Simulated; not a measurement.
**Single-point calculation of BSiClO**

The run: single-point calculation of BSiClO. Method and program: RKS PBE-D4/def2-TZVPP.

The geometry comes from this level: PBE0-D4/def2-TZVP.

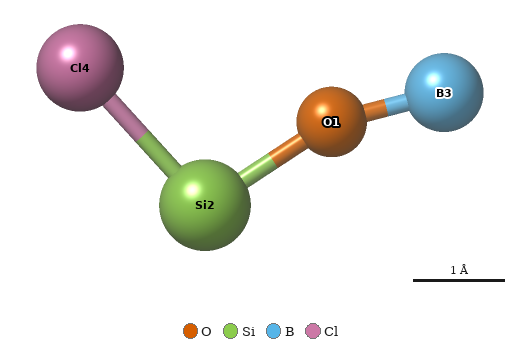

Figure 1. The structure as given in the input (ball-and-stick view, seen on its broad side; atoms are numbered from 1 in the order of the input).

### Input file
```yaml
crystal:
  periodic: [false, false, false]
  atoms:
    - {symbol: O, position_ang: [0.431719, -0.319182, 0.533648]}
    - {symbol: Si, position_ang: [0.535948, 1.352224, 0.357769]}
    - {symbol: B, position_ang: [0.045827, -1.543339, 0.387845]}
    - {symbol: Cl, position_ang: [2.085840, 1.724794, 1.674393]}
basis:
  gaussian: {orbitals: def2-TZVPP}
hamiltonian: {xc: pbe, dispersion: d4}
```

Command:
```bash
dft run in.yaml --threads 2 --pin off --events-out ev --progress --plain --max-ram 4352MiB
```

### What the program printed
```
Functional definition: PBE
  name "PBE"
  cite "Perdew, Burke & Ernzerhof, Phys. Rev. Lett. 77, 3865 (1996) doi:10.1103/PhysRevLett.77.3865"
  parent pbe
  parameter kappa = 0.804
  parameter beta = 0.06672455060314922
  exchange = pbe_x(kappa = kappa, mu = beta*pi^2/3)
  correlation = pbe_c(beta = beta)
902 factors; their error is unknown
mean field evaluation 1: about -23107.5293 eV, gradient 6.0e1 eV
mean field evaluation 2: about -23061.7193 eV, gradient 1.5e2 eV
mean field evaluation 4: about -23113.0964 eV, gradient 1.2e1 eV
mean field evaluation 8: about -23113.4350 eV, gradient 1.7e-1 eV
mean field evaluation 16: about -23113.4109 eV, gradient 6.5e-5 eV
mean field -23113.41093484 eV, -849.4021850226 hartree, gradient 6.5e-5 eV, S^2 0.000000; 0 other end points of the search recorded, 0 dependent functions left out
reference -23113.41096997 eV, -849.4021863139 hartree; 22, 22 occupied and 124, 124 virtual orbitals, 902 factors
Total energy: -23113.53561831 eV, -849.4067670559 hartree
```

### Results in brief

```tsv
quantity	value
outcome	converged
total energy	−23113.5356 eV
mean-field energy	−23113.4110 eV
dispersion energy	−0.1246 eV
SCF solution under orbital rotations	stable
hardware	2 threads of Arm Neoverse V2, 23 GiB of memory available, shared host
wall time	1.1 s (CPU time 2.1 s)
peak memory	0.15 GiB
```
